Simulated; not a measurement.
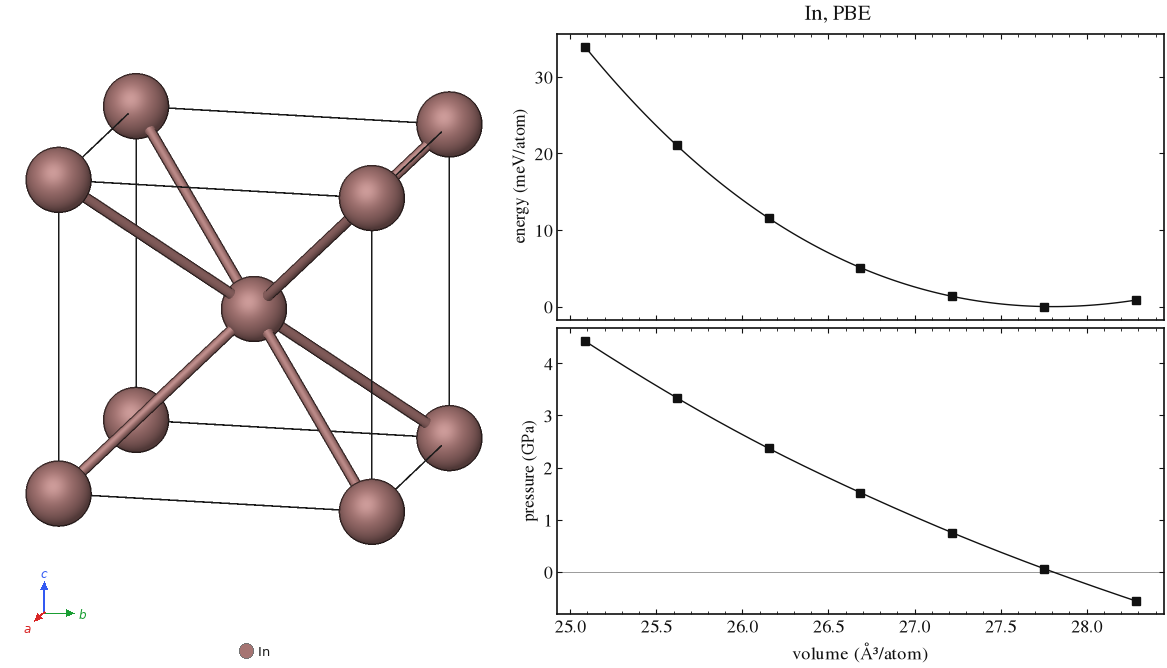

Plotted: energy and pressure against volume for In, space group Im-3m (No. 229). The conventional cell is drawn beside the plot.

Cell as given: a = 3.261 Å, b = 3.261 Å, c = 3.261 Å, α = 109.47°, β = 109.47°, γ = 109.47°; 1 atom.

Computed with an electronic-structure code: all-electron LAPW DFT, no spin polarisation; energies at scaled volumes of the given cell, shape and fractions fixed, counted from the fit's minimum, third-order Birch-Murnaghan fit. Level: PBE.

- k mesh: 10×10×10
- occupations: Fermi–Dirac
- smearing width: 0.05 eV
- potentials: all electron LAPW, scalar relativistic
- program settings: basis error eV/atom 0.0005

### How stiff is the solid, and where is its volume at rest?

A third-order Birch–Murnaghan fit gives V0 = 27.80 Å³/atom, B0 = 33.6 GPa and B′ = 4.8.

### Read off the course of the pressure.

It falls from 4.43 GPa at volume 25.08 Å³/atom to −0.56 GPa at 28.29 Å³/atom, and changes sign near 27.81 Å³/atom.

The computed values:

```
volume (Å³/atom)  energy (meV/atom)  pressure (GPa)
           25.08              33.94            4.43
           25.62              21.04            3.34
           26.15              11.56            2.37
           26.69               5.09            1.52
           27.22               1.34            0.75
           27.75               0.00            0.06
           28.29               0.86           -0.56
```

The PBE equation of state behind this took 43 s of wall time on one thread of Arm Neoverse N1. The host was shared with other jobs. The program was a development build.
